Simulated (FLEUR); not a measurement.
## How the basis cutoff moves the magnetism of EuAl2Si2

Wanted: the cheapest choice of the basis cutoff that holds the magnetic results of EuAl2Si2.

Method: PBE with U = 6.7 eV, J = 0.7 eV on Eu f; all-electron FLAPW, Dirac cores, scalar-relativistic bands, in FLEUR MaX-R8.1.

## (1) The starting structure

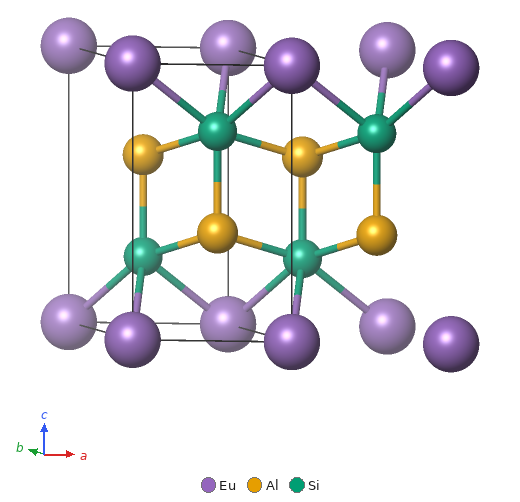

The cell as given, slightly off an axis (europium purple, aluminium orange, silicon teal). 2×1×1 cells are drawn. Bonds to atoms that aren't drawn are left out. Some periodic images of atoms are drawn too.

As a file:

```xyz
5
Lattice="4.1810 0.0000 0.0000 -2.0905 3.6209 0.0000 0.0000 0.0000 7.2590" Properties=species:S:1:pos:R:3 pbc="T T T"
Eu    0.0000    0.0000    0.0000
Al    0.0000    2.4139    4.5717
Al    2.0905    1.2070    2.6873
Si    0.0000    2.4139    1.8997
Si    2.0905    1.2070    5.3593
```

## (2) Rung 1 (Kmax 2.16 1/bohr), start ferro +

The ladder starts at a small basis and climbs, to see from where on the results stand still.

The file n_mmp_mat seeds the f occupations with whole cubic orbitals by Hund's first rule, so that the U acts from the first pass. inpgen writes inp.xml from crystal.txt; cutoffs, mixing, functional, smearing and local orbitals are then set in the file. The k list default-1 (kpts.xml, not shown) is a Γ-centred 8×8×4 mesh; where the ranks do not divide the number of points, some are split in two of half the weight.

Input file inp.xml:

```
<?xml version="1.0" encoding="UTF-8" standalone="no"?>
<fleurInput fleurInputVersion="0.39">
   <comment>
      EuAl2Si2
   </comment>
   <calculationSetup>
      <cutoffs Kmax="2.16" Gmax="6.5" GmaxXC="6.5" numbands="0"/>
      <scfLoop itmax="130" minDistance="0.0001" maxIterBroyd="15" imix="Anderson" alpha="0.05" precondParam="0.0" spinf="2.0" sdNocoIR="T"/>
      <coreElectrons ctail="T" frcor="F" kcrel="0" coretail_lmax="0"/>
      <xcFunctional name="pbe" relativisticCorrections="F"/>
      <magnetism jspins="2"/>
      <soc l_soc="F" theta="0.0" phi="0.0" spav="F"/>
      <expertModes spex="0" secvar="F"/>
      <geometryOptimization l_f="F" forcealpha="1.0" forcemix="BFGS" epsdisp="0.00001" epsforce="0.00001"/>
      <ldaU l_linMix="F" mixParam="0.05" spinf="1.0"/>
   </calculationSetup>
   <cell>
      <bzIntegration valenceElectrons="31.0" mode="hist" fermiSmearingEnergy="0.00110248">
         <kPointListSelection listName="default-1"/>
         <xi:include xmlns:xi="http://www.w3.org/2001/XInclude" href="kpts.xml"> </xi:include>
      </bzIntegration>
      <xi:include xmlns:xi="http://www.w3.org/2001/XInclude" href="sym.xml"> </xi:include>
      <bulkLattice scale="1.0">
         <bravaisMatrix>
            <row-1>    7.9009449269337022     0.0000000000000000     0.0000000000000000</row-1>
            <row-2>   -3.9504724634763000     6.8424190206186664     0.0000000000000000</row-2>
            <row-3>    0.0000000000000000     0.0000000000000000    13.7175219384713998</row-3>
         </bravaisMatrix>
      </bulkLattice>
   </cell>
   <atomSpecies>
      <species name="Europium (7.001" element="Eu" atomicNumber="63">
         <mtSphere radius="2.8" gridPoints="925" logIncrement="0.014"/>
         <atomicCutoffs lmax="10" lnonsphr="8"/>
         <electronConfig flipSpins="F">
            <coreConfig>(1s1/2) (2s1/2) (2p1/2) (2p3/2) (3s1/2) (3p1/2) (3p3/2) (4s1/2) (3d3/2) (3d5/2) (4p1/2) (4p3/2) (4d3/2) (4d5/2)</coreConfig>
            <valenceConfig>(5s1/2) (5p1/2) (5p3/2) (6s1/2) (4f5/2) (4f7/2)</valenceConfig>
            <stateOccupation state="(4f5/2)" spinUp="3.0" spinDown="0.0"/>
            <stateOccupation state="(4f7/2)" spinUp="4.0" spinDown="0.0"/>
         </electronConfig>
         <energyParameters s="6" p="6" d="5" f="4"/>
         <ldaU l="3" U="6.7" J="0.7" l_amf="F"/>
         <lo type="SCLO" l="0" n="5" eDeriv="0"/>
         <lo type="SCLO" l="1" n="5" eDeriv="0"/>
      </species>
      <species name="Aluminum (Al)" element="Al" atomicNumber="13">
         <mtSphere radius="2.34" gridPoints="773" logIncrement="0.015"/>
         <atomicCutoffs lmax="8" lnonsphr="6"/>
         <electronConfig flipSpins="F">
            <coreConfig>(1s1/2) (2s1/2) (2p1/2) (2p3/2)</coreConfig>
            <valenceConfig>(3s1/2) (3p1/2) (3p3/2)</valenceConfig>
            <stateOccupation state="(3p1/2)" spinUp="0.166667" spinDown="0.166667"/>
            <stateOccupation state="(3p3/2)" spinUp="0.333333" spinDown="0.333333"/>
         </electronConfig>
         <energyParameters s="3" p="3" d="3" f="4"/>
      </species>
      <species name="Silicon (Si)" element="Si" atomicNumber="14">
         <mtSphere radius="2.34" gridPoints="773" logIncrement="0.015"/>
         <atomicCutoffs lmax="8" lnonsphr="6"/>
         <electronConfig flipSpins="F">
            <coreConfig>(1s1/2) (2s1/2) (2p1/2) (2p3/2)</coreConfig>
            <valenceConfig>(3s1/2) (3p1/2) (3p3/2)</valenceConfig>
            <stateOccupation state="(3p1/2)" spinUp="0.333333" spinDown="0.333333"/>
            <stateOccupation state="(3p3/2)" spinUp="0.666667" spinDown="0.666667"/>
         </electronConfig>
         <energyParameters s="3" p="3" d="3" f="4"/>
      </species>
   </atomSpecies>
   <atomGroups>
      <atomGroup species="Europium (7.001">
         <relPos label="                   1">.0000000000 .0000000000 .0000000000</relPos>
         <force calculate="T" relaxXYZ="TTT"/>
      </atomGroup>
      <atomGroup species="Aluminum (Al)">
         <relPos label="                   2">1.000/3.000 -1.000/3.000 -.3702000000</relPos>
         <relPos label="                   3">-1.000/3.000 1.000/3.000 .3702000000</relPos>
         <force calculate="T" relaxXYZ="TTT"/>
      </atomGroup>
      <atomGroup species="Silicon (Si)">
         <relPos label="                   4">1.000/3.000 -1.000/3.000 .2617000000</relPos>
         <relPos label="                   5">-1.000/3.000 1.000/3.000 -.2617000000</relPos>
         <force calculate="T" relaxXYZ="TTT"/>
      </atomGroup>
   </atomGroups>
   <output dos="F" band="F" slice="F">
      <bandDOS minEnergy="-.5*Htr" maxEnergy="0.5*Htr" sigma="0.015" storeEVData="T"/>
      <plotting iplot="0" polar="F">
         <plot TwoD="T" vec1="  1.0  0.0  0.0" vec2="  0.0  1.0  0.0" vec3="  0.0  0.0  1.0" zero="  0.0  0.0  0.0" file="plot"/>
      </plotting>
      <moessbauerParams electricFieldGradient="F" isomerShift="F" coreHyperfine="F" valenceHyperfine="F"/>
   </output>
</fleurInput>
```

Input file crystal.txt:

```
EuAl2Si2
&input film=F cartesian=F /
4.18099999999  0.00000000000  0.00000000000
-2.09050000000  3.62085221321  0.00000000000
0.00000000000  0.00000000000  7.25900000000
1.8897261246
1.0 1.0 1.0

5
63 0.00000000000  0.00000000000  0.00000000000 : 7.001
13 0.33333333333  0.66666666667  0.62980000000
13 0.66666666667  0.33333333333  0.37020000000
14 0.33333333333  0.66666666667  0.26170000000
14 0.66666666667  0.33333333333  0.73830000000

&kpt div1=8 div2=8 div3=4 gamma=T /
```

Run with:

```sh
$ OMP_NUM_THREADS=1 inpgen -f crystal.txt > inpgen.log  # inp.xml is then edited as shown
$ OMP_NUM_THREADS=1 mpirun -n 4 fleur_MPI > fleur.log
```

Log:

```text
Welcome to FLEUR        (www.flapw.de)
      MaX-Release 8.1          (www.max-centre.eu)

 ========== k-point set info ==========
 Selected k-point list: default-1
 k-point list type: mesh
 0 x 0 x 0
 Number of k points: 36

 ------------Calculation Setup---------------------------
 Number of MPI-tasks      :            4
 Number of PE/node        :            4
 Number of OMP-threads    :            1
 k-points in parallel     :            4
 pe's per k-point         :            1
 No of k-point loops      :            9
 Eigenvalue solver        :       lapack
 Number of basis functions:          165
 Approximate size of matrices (H+S) per k-point:         0.000 GB
 --------------------------------------------------------
 Iteration:     1   Distance:      28.96739168 me/bohr^3
 Iteration:     2   Distance:       7.93055951 me/bohr^3
 Iteration:     3   Distance:       6.59424048 me/bohr^3
 Iteration:     4   Distance:       4.10387134 me/bohr^3
 Iteration:     5   Distance:       2.67183532 me/bohr^3
 Iteration:     6   Distance:       1.18221487 me/bohr^3
 Iteration:     7   Distance:       0.54386151 me/bohr^3
 Iteration:     8   Distance:       0.40058567 me/bohr^3
 Iteration:     9   Distance:       0.18333653 me/bohr^3
 Iteration:    10   Distance:       0.05005888 me/bohr^3
 Iteration:    11   Distance:       0.04993315 me/bohr^3
 Iteration:    12   Distance:       0.00973505 me/bohr^3
 Iteration:    13   Distance:       0.00914836 me/bohr^3
 Iteration:    14   Distance:       0.00225498 me/bohr^3
 Iteration:    15   Distance:       0.00132677 me/bohr^3
 Iteration:    16   Distance:       0.00125969 me/bohr^3
 Iteration:    17   Distance:       0.00105292 me/bohr^3
 Iteration:    18   Distance:       0.00036385 me/bohr^3
 Iteration:    19   Distance:       0.00020522 me/bohr^3
 Iteration:    20   Distance:       0.00007566 me/bohr^3

 ********************************************************************
 Run finished successfully
 Stop message:
   all done
 ********************************************************************

--- out.xml (last complete iteration) ---
<iteration numberForCurrentRun="   20" overallNumber="   20">
         [... left out ...]
         <bandgap value="0.0135122387" units="eV"/>
         <sumValenceSingleParticleEnergies value="-4.0170477620" units="Htr"/>
         <FermiEnergy value="0.1993191507" units="Htr"/>
         <valenceDensity>
            <mtCharges spin="1">
               <mtCharge atomType="1" total="10.9277231" s="1.0559847" p="2.9356202" d="0.2612513" f="6.6711136"/>
               <mtCharge atomType="2" total="0.7039262" s="0.3221211" p="0.3278700" d="0.0467503" f="0.0055127"/>
               <mtCharge atomType="3" total="1.2736621" s="0.5340569" p="0.7085742" d="0.0249050" f="0.0036151"/>
            </mtCharges>
            <mtCharges spin="2">
               <mtCharge atomType="1" total="4.1413145" s="1.0426292" p="2.9084748" d="0.1729739" f="0.0155467"/>
               <mtCharge atomType="2" total="0.7165937" s="0.3263173" p="0.3386974" d="0.0462436" f="0.0043049"/>
               <mtCharge atomType="3" total="1.2905345" s="0.5429932" p="0.7220709" d="0.0232054" f="0.0017412"/>
            </mtCharges>
            <spinDependentCharge spin="1" total="19.0572984" interstitial="4.1743988" mtSpheres="14.8828997"/>
            <spinDependentCharge spin="2" total="11.9427016" interstitial="3.7871307" mtSpheres="8.1555709"/>
            <totalCharge value="31.0000000000"/>
         </valenceDensity>
         [... left out ...]
         <magneticMomentsInMTSpheres units="muBohr">
            <globalMagMoment atomType="1" vec="0.00000   0.00000   6.78641"/>
            <localMagMoment atomType="1" vec="0.00000   0.00000   6.78641"/>
            <globalMagMoment atomType="2" vec="0.00000   0.00000  -0.01267"/>
            <localMagMoment atomType="2" vec="0.00000   0.00000  -0.01267"/>
            <globalMagMoment atomType="3" vec="0.00000   0.00000  -0.01687"/>
            <localMagMoment atomType="3" vec="0.00000   0.00000  -0.01687"/>
         </magneticMomentsInMTSpheres>
         [... left out ...]
         <totalEnergy value="   -11917.9390075109" units="Htr">
            <sumOfEigenvalues value="    -7262.8796832731">
               <coreElectrons value="-7258.8626355111"/>
               <valenceElectrons value="-4.0170477620"/>
            </sumOfEigenvalues>
            <densityCoulombPotentialIntegral value="-19711.5474574842"/>
            <densityEffectivePotentialIntegral value="-20131.8162948314"/>
            <chargeDenXCDenIntegral value="-322.5179137232"/>
            <FockExchangeEnergyValence value="0.0000000000"/>
            <FockExchangeEnergyCore value="0.0000000000"/>
         [... left out ...]
            <dftUCorrection value="-0.7009289525"/>
            <tkbTimesEntropy value="0.0001334147"/>
            <freeEnergy value="-11917.9391409256"/>
            <extrapolationTo0K value="-11917.9390742182"/>
         </totalEnergy>
         [... left out ...]
         <ldaUDensityMatrixConvergence>
            <distance spin="1" distance="0.000001"/>
            <distance spin="2" distance="0.000000"/>
         </ldaUDensityMatrixConvergence>
         <densityConvergence units="me/bohr^3">
            <chargeDensity spin="1" distance="0.0000628431"/>
            <chargeDensity spin="2" distance="0.0000360567"/>
            <overallChargeDensity distance="0.0000756608"/>
            <spinDensity distance="0.0000690951"/>
         </densityConvergence>
      </iteration>
```

Elapsed: 12 s, on 4 MPI ranks of Arm Neoverse V2, shared host; peak memory 0.33 GiB.

Spin moment in the muffin-tin sphere by atom:

| atom | spin moment in the muffin-tin sphere (μB) |
| --- | --- |
| Eu1 | 6.79 |
| Al2 | -0.01 |
| Al3 | -0.01 |
| Si4 | -0.02 |
| Si5 | -0.02 |

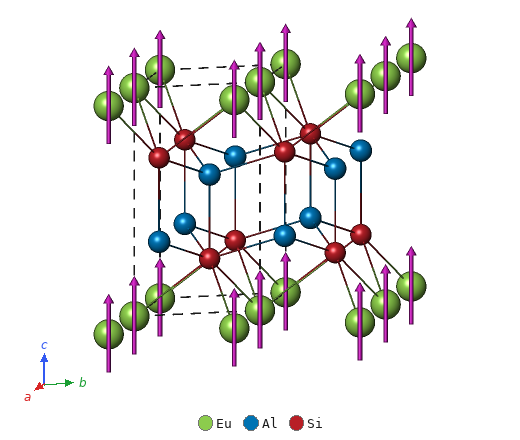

Spin moment in the muffin-tin sphere as arrows, the longest 6.79 μB. Up and down stand for the sign. Arrows give size and sign along the axis of quantisation, drawn up and down the page. Bonds to atoms that aren't drawn are left out. 2×2×1 cells are drawn. Some periodic images of atoms are drawn too.

Numbers from this step:

```
free energy                                                       : -324303.6452 eV
program's band gap on this mesh (in a metal only a level spacing) : 0.01351 eV
magnetization                                                     : 7.115 μB
final state                                                       : ferromagnetic
```

After 20 cycles the largest moment stands at 6.79 μB.

## (3) Rung 2 (Kmax 2.7 1/bohr), start ferro +

Changes to inp.xml since step 2:

```diff
@@ -6,3 +6,3 @@
    <calculationSetup>
-      <cutoffs Kmax="2.16" Gmax="6.5" GmaxXC="6.5" numbands="0"/>
+      <cutoffs Kmax="2.7" Gmax="8.1" GmaxXC="8.1" numbands="0"/>
       <scfLoop itmax="130" minDistance="0.0001" maxIterBroyd="15" imix="Anderson" alpha="0.05" precondParam="0.0" spinf="2.0" sdNocoIR="T"/>
```

crystal.txt is that of step 2.

Log:

```text
[banner, memory and clock lines left out]
Welcome to FLEUR        (www.flapw.de)
      MaX-Release 8.1          (www.max-centre.eu)

 ========== k-point set info ==========
 Selected k-point list: default-1
 k-point list type: mesh
 0 x 0 x 0
 Number of k points: 36

 [... set-up left out ...]
 Iteration:     1   Distance:       7.97696690 me/bohr^3
 Iteration:     2   Distance:       6.38505140 me/bohr^3
 Iteration:     3   Distance:       4.50896939 me/bohr^3
 Iteration:     4   Distance:       3.27867346 me/bohr^3
 Iteration:     5   Distance:       1.80535217 me/bohr^3
 Iteration:     6   Distance:       1.26590045 me/bohr^3
 Iteration:     7   Distance:       0.40835379 me/bohr^3
 Iteration:     8   Distance:       0.36015272 me/bohr^3
[... lines left out ...]
 Iteration:    15   Distance:       0.00162417 me/bohr^3
 Iteration:    16   Distance:       0.00150189 me/bohr^3
 Iteration:    17   Distance:       0.00090161 me/bohr^3
 Iteration:    18   Distance:       0.00037769 me/bohr^3
 Iteration:    19   Distance:       0.00018781 me/bohr^3
 Iteration:    20   Distance:       0.00009355 me/bohr^3

 ********************************************************************
 Run finished successfully
 Stop message:
   all done
 ********************************************************************

--- out.xml (last complete iteration) ---
<iteration numberForCurrentRun="   20" overallNumber="   20">
         [... left out ...]
         <bandgap value="0.0362991263" units="eV"/>
         <sumValenceSingleParticleEnergies value="-2.9510474419" units="Htr"/>
         <FermiEnergy value="0.2153977508" units="Htr"/>
         [... left out ...]
         <magneticMomentsInMTSpheres units="muBohr">
            <globalMagMoment atomType="1" vec="0.00000   0.00000   6.93339"/>
            <globalMagMoment atomType="2" vec="0.00000   0.00000  -0.00997"/>
            <globalMagMoment atomType="3" vec="0.00000   0.00000  -0.02668"/>
         </magneticMomentsInMTSpheres>
         [... left out ...]
         <totalEnergy value="   -11918.2153764361" units="Htr">
            <sumOfEigenvalues value="    -7255.1912115937">
               <coreElectrons value="-7252.2401641518"/>
               <valenceElectrons value="-2.9510474419"/>
            </sumOfEigenvalues>
         [... left out ...]
            <freeEnergy value="-11918.2155037962"/>
            <extrapolationTo0K value="-11918.2154401162"/>
         </totalEnergy>
         [... left out ...]
         <ldaUDensityMatrixConvergence>
            <distance spin="1" distance="0.000000"/>
            <distance spin="2" distance="0.000000"/>
         </ldaUDensityMatrixConvergence>
         <densityConvergence units="me/bohr^3">
            <chargeDensity spin="1" distance="0.0000662273"/>
            <chargeDensity spin="2" distance="0.0000587501"/>
            <overallChargeDensity distance="0.0000935453"/>
            <spinDensity distance="0.0000832138"/>
         </densityConvergence>
      </iteration>
```

It took 18 s on 4 MPI ranks; peak memory 0.31 GiB; 73 s of CPU time.

Spin moment in the muffin-tin sphere by atom:

| atom | spin moment in the muffin-tin sphere (μB) |
| --- | --- |
| Eu1 | 6.93 |
| Al2 | -0.01 |
| Al3 | -0.01 |
| Si4 | -0.03 |
| Si5 | -0.03 |

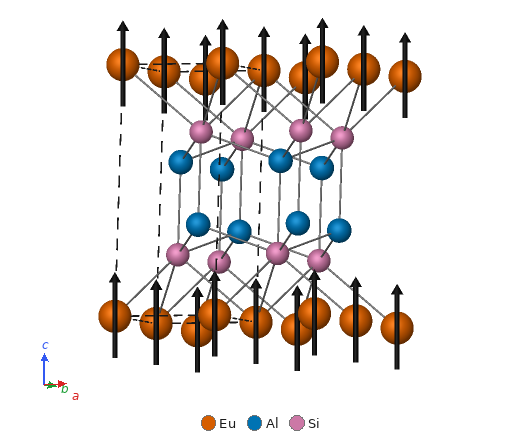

Spin moment in the muffin-tin sphere as arrows, the longest 6.93 μB. Up and down stand for the sign. Arrows give size and sign along the axis of quantisation, drawn up and down the page. Bonds to atoms that aren't drawn are left out. 2×2×1 cells are drawn. Some periodic images of atoms are drawn too.

Read from the output:

* free energy: -324311.1654 eV
* program's band gap on this mesh (in a metal only a level spacing): 0.03630 eV
* magnetization: 7.038 μB
* final state: ferromagnetic

The largest moment moves by +0.15 μB from rung 1, at 1.5 times its CPU time.

## (4) Rung 3 (Kmax 3.24 1/bohr), start ferro +

Changes to inp.xml since step 3:

```diff
@@ -6,3 +6,3 @@
    <calculationSetup>
-      <cutoffs Kmax="2.7" Gmax="8.1" GmaxXC="8.1" numbands="0"/>
+      <cutoffs Kmax="3.24" Gmax="9.7" GmaxXC="9.7" numbands="0"/>
       <scfLoop itmax="130" minDistance="0.0001" maxIterBroyd="15" imix="Anderson" alpha="0.05" precondParam="0.0" spinf="2.0" sdNocoIR="T"/>
```

crystal.txt is that of step 3.

Log:

```text
[banner, memory and clock lines left out]
Welcome to FLEUR        (www.flapw.de)
      MaX-Release 8.1          (www.max-centre.eu)

 ========== k-point set info ==========
 Selected k-point list: default-1
 k-point list type: mesh
 0 x 0 x 0
 Number of k points: 36

 [... set-up left out ...]
 Iteration:     1   Distance:       6.94700362 me/bohr^3
 Iteration:     2   Distance:       5.93902434 me/bohr^3
 Iteration:     3   Distance:       4.31271490 me/bohr^3
 Iteration:     4   Distance:       2.96871319 me/bohr^3
 Iteration:     5   Distance:       1.54576381 me/bohr^3
[...]
[... left out ...]
            <freeEnergy value="-11918.2447784364"/>
            <extrapolationTo0K value="-11918.2447119522"/>
         </totalEnergy>
         [... left out ...]
         <ldaUDensityMatrixConvergence>
            <distance spin="1" distance="0.000001"/>
            <distance spin="2" distance="0.000000"/>
         </ldaUDensityMatrixConvergence>
         <densityConvergence units="me/bohr^3">
            <chargeDensity spin="1" distance="0.0000638191"/>
            <chargeDensity spin="2" distance="0.0000443677"/>
            <overallChargeDensity distance="0.0000852687"/>
            <spinDensity distance="0.0000693684"/>
         </densityConvergence>
      </iteration>
```

It took 32 s on 4 MPI ranks; peak memory 0.33 GiB.

This step gave:

| Item | Value |
| --- | --- |
| free energy | -324311.9620 eV |
| program's band gap on this mesh (in a metal only a level spacing) | 0.01411 eV |
| magnetization | 7.029 μB |
| final state | ferromagnetic |
| largest moment | 6.940 μB |

The largest moment moves by +0.01 μB from rung 2, at 1.8 times its CPU time.

(Continued in part 2 of 2.)

[Logs and program files are shortened in this print: banners, set-up blocks, solver, clock and traceback lines can be left out without a mark of their own.]

[Logs are printed without paths, hosts, clocks, repeated set-up lines and the standing remarks that a program may print on its own settings, such as how far it seeks lower states.]

[Hosts, paths, dates, database ids (printed as entryN), source tags and the programs' standing remarks are cut or masked in the printed files.]

[Where a cell is said to come from a database of computed structures, the database is the Materials Project.]
